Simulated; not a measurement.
## Single-point calculation, with input and output: MgSe

System: MgSe (slab, 8 atoms in the cell).
Method: DFT PBE, scalar-relativistic, plane waves, PAW, no spin polarisation.

The structure derives from a Materials Project entry. It belongs to a series of runs on one base structure; here: clean surface. Figures and captions count atoms from 1; the log counts them from 0 in places.

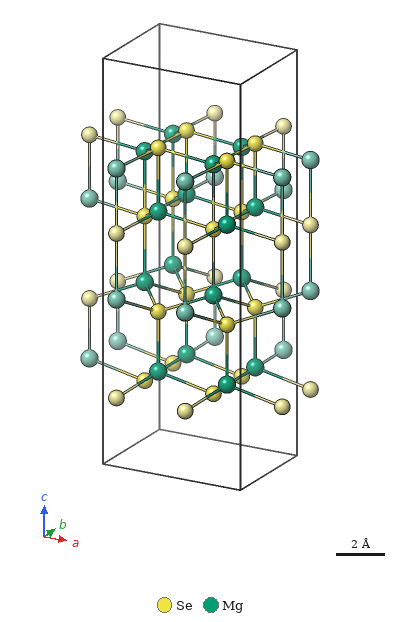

Figure 1. The structure (ball-and-stick view of the 2 × 2 repeat of the cell, with the vacuum cut short, seen slightly off an axis; neighbours outside the cell are drawn fainter).

The input:
```yaml
crystal:
  lattice:
    - [4.22146721, 0.0, 0.0]
    - [-2.11073361, 3.65589785, 0.0]
    - [0.0, 0.0, 29.0541564811]
  atoms:
    - { symbol: Se, position: [0.3333333335, 0.6666666662, 0.3097663498] }
    - { symbol: Mg, position: [0.6666666673, 0.3333333335, 0.3383020198] }
    - { symbol: Se, position: [0.6666666673, 0.3333333335, 0.4270768899] }
    - { symbol: Mg, position: [0.3333333335, 0.6666666662, 0.45561256] }
    - { symbol: Se, position: [0.3333333335, 0.6666666662, 0.5532684686] }
    - { symbol: Mg, position: [0.6666666673, 0.3333333335, 0.5751077544] }
    - { symbol: Se, position: [0.6666666673, 0.3333333335, 0.6693593131] }
    - { symbol: Mg, position: [0.3333333335, 0.6666666662, 0.6494932554] }
basis:
  ecutwfc: 420.0
  fft_grid_basis: typed
kpoints:
  mp_grid: { grid: [18, 18, 1] }
hamiltonian:
  xc: pbe
  pseudopotentials: { kind: paw }
scf:
  occupations: { method: gaussian, width: 0.05 }
output:
  forces: true
  eigenvalues: true
  band_densities:
    - { e_range: [-2.0, -1.0] }
    - { e_range: [-1.0, -0.5] }
    - { e_range: [-0.5, -0.25] }
    - { e_range: [-0.25, 0.0] }
    - { e_range: [0.0, 0.25] }
    - { e_range: [0.25, 0.5] }
    - { e_range: [0.5, 1.0] }
    - { e_range: [1.0, 1.5] }
  band_residual_tolerance: 1.0e-05
  write_potential: true
  elf: true
  write_density: true
  volumetric_format: npy
efield:
  axis: 3
  dipole_correction: true
  ramp_width: 0.04
checkpoint:
  read: start.run
  write: ck
  compress: false
  write_wavefunctions: false
  write_every: 100000
```

Launch command:
```bash
dft run input.yaml --threads 1 --pin off --max-ram 2211MiB --backend cpu --events-out ev --progress --plain --runs-dir out
```

The program's output:
```
Engine: dft, aarch64-unknown-linux-gnu
Pseudopotentials: kind: paw
Pseudopotential: Se, paw, valence charge 16, recommended cutoff 420 eV (normal), Se.paw
Pseudopotential: Mg, paw, valence charge 10, recommended cutoff 420 eV (normal), Mg.paw
Functional definition: PBE
  parameter kappa = 0.804
  parameter beta = 0.06672455060314922
  exchange = pbe_x(kappa = kappa, mu = beta*pi^2/3)
  correlation = pbe_c(beta = beta)
Crystal: 8 atoms, lattice volume = 448.400 Å³
Basis set: ecut = 420 eV, 8707 PW (Γ), exchange–correlation on 60×60×400 points (8 copies of the dense FFT grid, shifted against one another)
Bands: 63, of which v1, the nominal top of the filled ones, is band 52 counted from 1 (51 counted from 0)
Symmetry: 6 space group operations
Space group: P3m1 (ITA 156), of the structure as read, at distance tolerance 7.7e-5 Å
k-points: 37 of 324 (time reversal used)
Non-local potential: Se, projectors of the file, l = 0: 2, l = 1: 2, l = 2: 3, l = 3: 1
Non-local potential: Mg, projectors of the file, l = 0: 3, l = 1: 2, l = 2: 1
PAW form: soft (Blöchl's): semilocal exchange-correlation on the pseudo side does not see the compensation charge
PAW one-centre angular grid: Se, 590 points (default); XC on 64 Gauss nodes
PAW one-centre angular grid: Mg, 110 points (default); XC on 64 Gauss nodes
Initial density: read from a saved state, or passed on in memory by an earlier SCF of this step, an earlier step, the calling program or the single point that the run made first
Initial wavefunctions: pseudopotential atomic-orbital guess
Functional: x = pbe(κ = 0.804, μ = 0.2195149727645171), c = pbe(β = 0.06672455060314922)
iter 1 solved again at ethr=2.25e-5 eV; its pass at ethr=3.10e-3 eV (dr2=2.34e-2 eV) is discarded
SCF iter   1: F=—  HF=-29579.758708 eV  |F-HF|=—  |Δ(HF+E_count)|=         —  Δρ=2.60e-4  dr2=8.11e-3  ethr=2.25e-5  p=0.357 e·Å  D=1.44e-1 V/Å  ΔV_dip=-4.18 eV  dr2_dipole=3.40e-3  V_vac-E_F(+/−)=2.64/6.82 eV  ⟨swp⟩=3.3  Hψ=15271  notcnv=0
efield: sawtooth ramp at fractional position 0.9800 (handed on by an earlier solve), width 0.0400; the density the first Hamiltonian is built on has a dipole p = 0.357 e·Å; the dipole correction subtracts the counter field D = 1.44e-1 V/Å, which shifts the + side's vacuum level by -4.18 eV against the − side's; the planar-averaged density in the ramp window peaks in size at 3.9e-6 e/Å³
preconditioner: auto → LDOS  [metal: Δε(μ)=0.037 eV  Ē_g=7.831 eV  σ=0.050 eV  W_gap=0.38  n_scr=84 (ndim 8)  ℏωp=9.3 eV  f_vac=0.538  D(μ)=2.70/eV (n_scr^D=8)  β→1.0]
SCF iter   2: F=—  HF=-29579.758450 eV  |F-HF|=—  |Δ(HF+E_count)|=   2.58e-4  Δρ=7.44e-5  dr2=6.95e-5  ethr=7.80e-6  p=0.357 e·Å  D=1.44e-1 V/Å  ΔV_dip=-4.18 eV  dr2_dipole=1.34e-5  V_vac-E_F(+/−)=2.65/6.83 eV  ⟨swp⟩=1.6  Hψ=2417  notcnv=0  defer=1
SCF iter   3: F=—  HF=-29579.758233 eV  |F-HF|=—  |Δ(HF+E_count)|=   2.17e-4  Δρ=6.40e-5  dr2=2.43e-4  ethr=6.69e-8  p=0.356 e·Å  D=1.44e-1 V/Å  ΔV_dip=-4.17 eV  dr2_dipole=6.08e-5  V_vac-E_F(+/−)=2.65/6.83 eV  ⟨swp⟩=3.0  Hψ=4701  notcnv=0  defer=1
SCF iter   4: F=—  HF=-29579.758220 eV  |F-HF|=—  |Δ(HF+E_count)|=   1.31e-5  Δρ=2.64e-5  dr2=1.60e-5  ethr=6.69e-8  p=0.356 e·Å  D=1.44e-1 V/Å  ΔV_dip=-4.17 eV  dr2_dipole=2.76e-6  V_vac-E_F(+/−)=2.66/6.83 eV  ⟨swp⟩=2.0  Hψ=3724  notcnv=0  defer=1
SCF iter   5: F=—  HF=-29579.758218 eV  |F-HF|=—  |Δ(HF+E_count)|=   1.46e-6  Δρ=7.82e-6  dr2=1.10e-6  ethr=1.54e-8  p=0.356 e·Å  D=1.44e-1 V/Å  ΔV_dip=-4.17 eV  dr2_dipole=6.65e-8  V_vac-E_F(+/−)=2.66/6.83 eV  ⟨swp⟩=2.1  Hψ=2850  notcnv=0  defer=1
SCF iter   6: F=-29579.758218 eV  HF=-29579.758218 eV  |F-HF|=7.72e-8  |Δ(HF+E_count)|=   9.42e-8  Δρ=2.36e-6  dr2=5.95e-8  ethr=9.62e-11  p=0.356 e·Å  D=1.44e-1 V/Å  ΔV_dip=-4.17 eV  dr2_dipole=4.79e-10  V_vac-E_F(+/−)=2.66/6.83 eV  ⟨swp⟩=22.7  Hψ=20562  notcnv=0
SCF 1 converged in 6 iterations: F = -29579.758218 eV  dr2 = 5.95e-8
  greatest PAW one-centre occupation: 1.000 electrons in one spin orbital (limit 2), on the Mg atom at site 7 (counted from 0), in its partial waves of l = 0
```

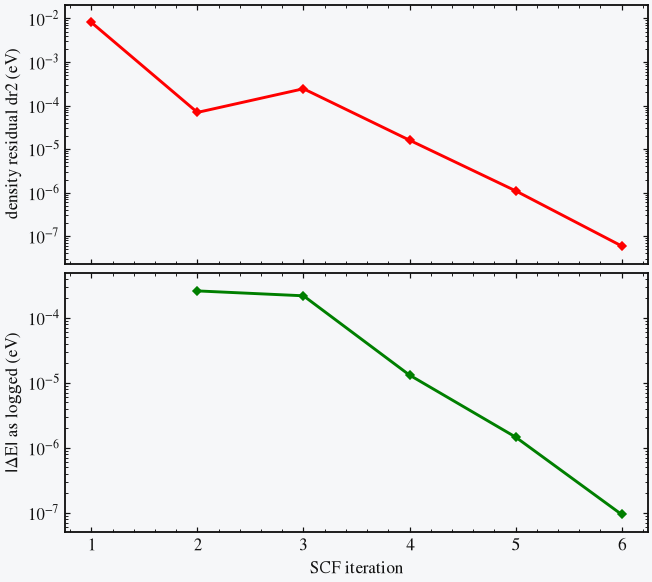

Figure 2. Convergence of the self-consistent field: density residual dr2 and size of the energy change against the SCF iteration. The residual comes down, with one marked jump up, by a factor of about 3, at step 3.

```
WARN: The input density's exchange-correlation potential varies sharply where the density is thin. Do not read a vacuum level from v_tot or v_xc, or from such a field of the output density. On a cell that repeats whose density bears no net charge and no dipole along the vacuum's axis use v_es (v_loc + v_h of the components); under efield.dipole_correction with no amplitude use v_es + v_field, which holds any external_charges[].barrier, or the levels of the report's work_function block, which leave it out; under a non-zero efield.amplitude the vacuum is tilted and has no level; on a cell that repeats and bears such a dipole with no correction it is tilted too, and efield.dipole_correction with no amplitude gives each side of its ramp a level where efield: is served; in a cell that repeats whose density bears a net charge (total_charge, or a fill off its count) it is curved and has none; of a slab under crystal.periodic whose density bears no net charge use v_es, which has a level on each side, short of where the two are joined; of another it falls or rises all the way out and has none; of a slab beside external_charges read slab_vacuum_level instead, which it has where they leave it neutral. The grid or the basis barely resolves most such structure, and the values can differ between equally converged runs; as a rule a tighter scf.convergence.dr2_threshold does not remove it. Where the density itself ripples (under the LDA too) a higher basis.ecutwfc lessens it. The files hold the spikes' plane waves up to the density's cutoff. Files: v_tot and the like, and their columns of v_z.tsv (output.write_potential); v_xc and the like, and their columns of v_comp_z.tsv (output.write_potential_components); where files of the output density stand in their place, no point of their own thin density is over the threshold below, and this is of outcome.potential() and, of a run that writes arrays (npy), the arrays of these names. Measured: with its Gaussian average of σ = 0.25 Å subtracted twice, the exchange-correlation potential is over 0.1 eV at 152 of the grid points where the equally averaged density (valence and model cores) is under 1e-3 e/Å³, and 0.164 eV at the most among them, at an averaged density of 1.1e-7 e/Å³. See output.write_potential in the manual, Limitations
SCF converged after 6 iterations
Free energy (F): -29579.758218 eV
Harris-Foulkes:  -29579.758218 eV  (|F-HF|=7.72e-8)
Internal energy: -29579.754564 eV  (E = F + TS)
E sigma→0 (E₀):  -29579.756391 eV
Entropy (-TS):   -0.003654 eV (-0.457 meV/atom)
Fermi energy:    0.535576 eV
Dipole field:    D = 0.143496 V/Å  (p = 0.355585 e·Å, saw-weighted, corrected)
Work function:   Φ+ = 2.6574 eV   Φ− = 6.8266 eV
Levels:          The Fermi level and band energies are counted from a zero that moves with the ramp; work functions are not
--- Per-component energies (eV) ---
  E_band       = -3720.400942
  E_kinetic    = 781.721444
  E_local      = -111041.994784  (includes V_loc(G=0)·N_el)
  E_nonlocal   = -2004.001822
  E_hartree    = 54160.086252
  E_xc         = -535.480541
  E_vxc        = -545.708749  (∫ρ·V_xc dr)
  E_paw        = -8812.936862  (= ΣΔE_a)
  E_vpaw       = 767.407850  (= ΣTr[D̂ρ^β])
  E_aug_tail   = -0.002378  (compensation charges beyond the density's cutoff)
  E_efield     = 0.025512  (sawtooth field / dipole correction)
  E_vefield    = 1.982624  (∫n·V_field dr)
  E_ewald      = 37872.828614
  E_smearing   = -0.003654  (= −TS)
  E_closure    = -0.000000  (closes the sum)
  Σ components = -29579.758218   (vs F -29579.758218, Δ=0.00e0)
--- Forces (eV/Å), atoms counted from 1 ---
  atom   1  Se    -0.00000000    -0.00000000     0.44924584
  atom   2  Mg    -0.00000000     0.00000000    -1.06426928
  atom   3  Se     0.00000000    -0.00000000     1.45975988
  atom   4  Mg     0.00000000     0.00000000    -0.84490143
  atom   5  Se     0.00000000     0.00000000    -0.02896553
  atom   6  Mg     0.00000000     0.00000000     0.03209657
  atom   7  Se     0.00000000    -0.00000000    -0.01404331
  atom   8  Mg     0.00000000     0.00000000     0.01109856
  max |Σ_I F_I| component: 2.13e-5 eV/Å
--- Band table (eV; the first three rows and the last of 37) ---
  k-point 0: bands = ["-77.6311", "-77.5740", "-76.2140", "-73.9958", "-48.9652", "-48.9583", "-48.9583", "-48.9515", "-48.9515", "-48.7299", "-48.7299", "-48.7249", "-48.7220", "-48.7220", "-46.9572", "-46.9510", "-46.9510", "-46.9437", "-46.9437", "-44.8886", "-44.8886", "-44.8652", "-44.8652", "-44.8586", "-44.3920", "-44.3830", "-44.3830", "-44.3537", "-44.3164", "-44.3164", "-43.0115", "-42.9451", "-42.9451", "-40.7903", "-40.7297", "-40.7297", "-14.9923", "-14.4816", "-12.7001", "-10.4085", "-6.2133", "-4.2014", "-3.9217", "-3.9217", "-3.5158", "-3.5158", "-3.0350", "-1.5795", "-1.5795", "-0.3683", "0.2616", "0.6270", "0.6270", "0.7634", "2.1921", "2.7278", "3.3710", "3.3710", "3.8103", "3.9192", "3.9192", "3.9606", "4.2382"]
  k-point 1: bands = ["-77.6311", "-77.5740", "-76.2140", "-73.9958", "-48.9652", "-48.9583", "-48.9583", "-48.9515", "-48.9515", "-48.7299", "-48.7299", "-48.7249", "-48.7220", "-48.7220", "-46.9572", "-46.9510", "-46.9510", "-46.9437", "-46.9437", "-44.8886", "-44.8886", "-44.8652", "-44.8652", "-44.8586", "-44.3920", "-44.3830", "-44.3830", "-44.3537", "-44.3164", "-44.3164", "-43.0115", "-42.9451", "-42.9451", "-40.7903", "-40.7298", "-40.7297", "-14.9799", "-14.4730", "-12.6898", "-10.3983", "-6.1995", "-4.2795", "-3.9473", "-3.9436", "-3.6317", "-3.5276", "-3.0150", "-1.7108", "-1.5992", "-0.2867", "0.3397", "0.5141", "0.6078", "0.8889", "2.2723", "2.7523", "3.2302", "3.4407", "3.7484", "3.8668", "3.9687", "4.0510", "4.3328"]
  k-point 2: bands = ["-77.6311", "-77.5740", "-76.2140", "-73.9958", "-48.9652", "-48.9583", "-48.9583", "-48.9515", "-48.9515", "-48.7299", "-48.7299", "-48.7249", "-48.7220", "-48.7220", "-46.9572", "-46.9510", "-46.9510", "-46.9437", "-46.9437", "-44.8886", "-44.8886", "-44.8652", "-44.8652", "-44.8586", "-44.3920", "-44.3832", "-44.3830", "-44.3537", "-44.3166", "-44.3164", "-43.0115", "-42.9452", "-42.9451", "-40.7903", "-40.7299", "-40.7298", "-14.9437", "-14.4483", "-12.6600", "-10.3685", "-6.1611", "-4.5271", "-4.0175", "-4.0062", "-3.8611", "-3.5629", "-2.9811", "-2.0283", "-1.6549", "-0.1454", "0.2301", "0.5539", "0.5735", "1.2049", "2.4152", "2.8010", "2.9916", "3.5997", "3.6368", "3.9094", "4.1049", "4.1330", "4.4894"]
  k-point 36: bands = ["-77.6310", "-77.5739", "-76.2139", "-73.9958", "-48.9652", "-48.9583", "-48.9581", "-48.9513", "-48.9512", "-48.7296", "-48.7294", "-48.7250", "-48.7220", "-48.7220", "-46.9571", "-46.9510", "-46.9509", "-46.9435", "-46.9435", "-44.8884", "-44.8884", "-44.8653", "-44.8652", "-44.8585", "-44.3918", "-44.3849", "-44.3840", "-44.3534", "-44.3178", "-44.3173", "-43.0114", "-42.9462", "-42.9458", "-40.7902", "-40.7309", "-40.7304", "-14.4476", "-14.1654", "-12.2788", "-9.9889", "-6.0673", "-6.0402", "-5.7584", "-4.8988", "-4.5915", "-3.9104", "-3.4980", "-3.2336", "-2.7332", "-1.1836", "-1.0002", "0.4456", "1.4268", "1.9277", "2.4441", "3.3822", "3.8029", "3.9595", "4.4179", "4.7756", "5.3804", "5.7928", "5.9648"]
--- Band densities, each state counted as filled ---
  window                                       electrons  max residual (eV)  cut levels
  e_range: [-2, -1]                             1.654321             2.2e-9           0
  e_range: [-1, -0.5]                           1.006173             2.6e-9           0
  e_range: [-0.5, -0.25]                        1.246914             3.4e-9           0
  e_range: [-0.25, 0]                           1.790123             3.9e-9           0
  e_range: [0, 0.25]                            0.425926             2.4e-6           0
  e_range: [0.25, 0.5]                          0.370370             3.2e-6           0
  e_range: [0.5, 1]                             1.919753             3.5e-6           0
  e_range: [1, 1.5]                             1.623457             2.9e-6           0
```

File band_densities.tsv:
```
# window	n_electrons	max_residual_ev	n_cut_levels
# fermi_ev = 0.535576
# range_zeros_ev = 0.535576
# range_zeros_ev: from where a range's energies are measured, in spin up and in spin down where the run solves two channels
e_range_-2_-1	1.654321	2.165e-9	0
e_range_-1_-0.5	1.006173	2.604e-9	0
e_range_-0.5_-0.25	1.246914	3.359e-9	0
e_range_-0.25_0	1.790123	3.940e-9	0
e_range_0_0.25	0.425926	2.419e-6	0
e_range_0.25_0.5	0.370370	3.154e-6	0
e_range_0.5_1	1.919753	3.525e-6	0
e_range_1_1.5	1.623457	2.882e-6	0
```

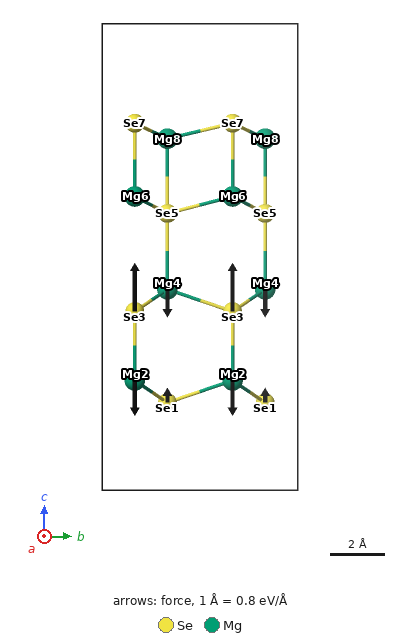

Figure 3. Forces on the atoms as black arrows (ball-and-stick view of the 1 × 2 repeat of the cell, with the vacuum cut short, along the a axis; atoms are numbered from 1 in the order of the input); the smallest are left out. The largest act on Se3 (1.46 eV/Å); Mg2 (1.06 eV/Å); Mg4 (0.84 eV/Å); Se1 (0.45 eV/Å). The geometry is not a stationary point of this energy.

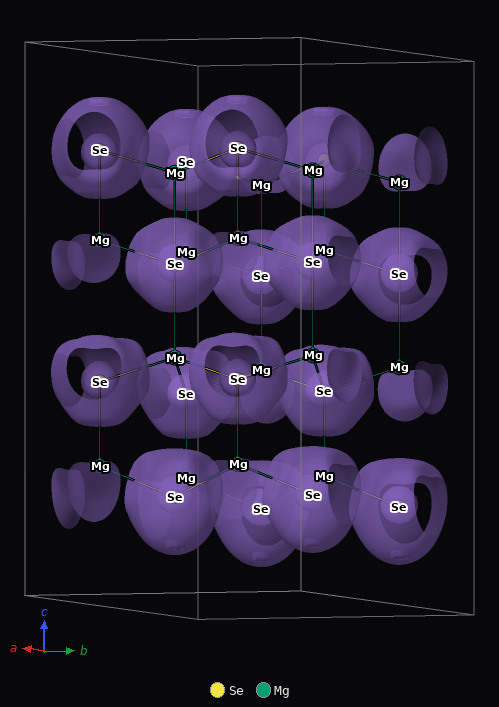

Figure 4. Isosurface of the electron localisation function at 0.65 (purple), seen at an oblique angle. Only the valence region is drawn (cores and ρ < 0.01 e/Å³ removed). Sticks mark near contacts. Counts are for one cell; the picture repeats the cell along the surface. Along the contacts the grid gives the following. Mg–Se (2.50 Å): the ELF is about 0.80 at the midpoint. Mg–Se (2.57 Å): the ELF is about 0.85 at the midpoint; no shared pair; the contact is polar. Core electrons are frozen (PAW), so the fields are smoothed inside the atomic spheres.

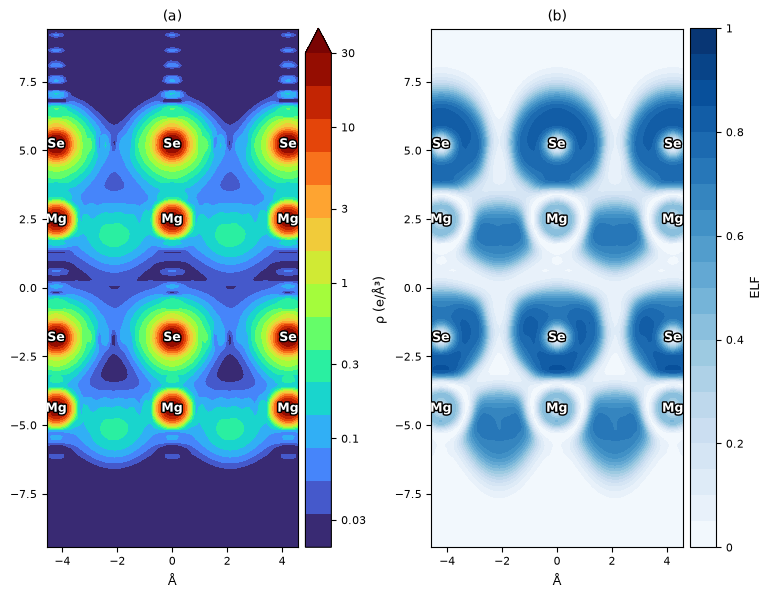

Figure 5. (a) valence electron density; (b) electron localisation function on the (100) plane of the calculation cell, a cut from vacuum to vacuum. Atoms in the plane: Mg and Se. Mg–Se (2.58 Å): ρ at the midpoint is about 0.26 e/Å³; the ELF is about 0.75 at the midpoint (no shared pair; the contact is polar). Mg–Se (2.74 Å): ρ at the midpoint is about 0.23 e/Å³, with its minimum of 0.18 e/Å³ about 1.2 Å from Mg; the ELF is about 0.75 at the midpoint; no shared pair; the contact is polar. The density dies away to nearly zero in the vacuum.

Key numbers:

| quantity | value |
| --- | --- |
| outcome | converged |
| electrons treated | 104 |
| free energy | −29579.7582 eV |
| work function, top face | 2.66 eV |
| work function, bottom face | 6.83 eV |
| Fermi energy | 0.536 eV |
| gap on the k-point mesh | none (metallic) |
| work function (upper face) | 2.66 eV |
| largest force (length of the vector) | 1.460 eV/Å |
| hardware | 1 thread of Arm Neoverse N1, 98 GiB of memory available, shared host |
| wall time | 4.3 min |
| peak memory | 0.98 GiB |

Remarks:

Notes on the run: the exchange-correlation potential is rough where the density is thin.
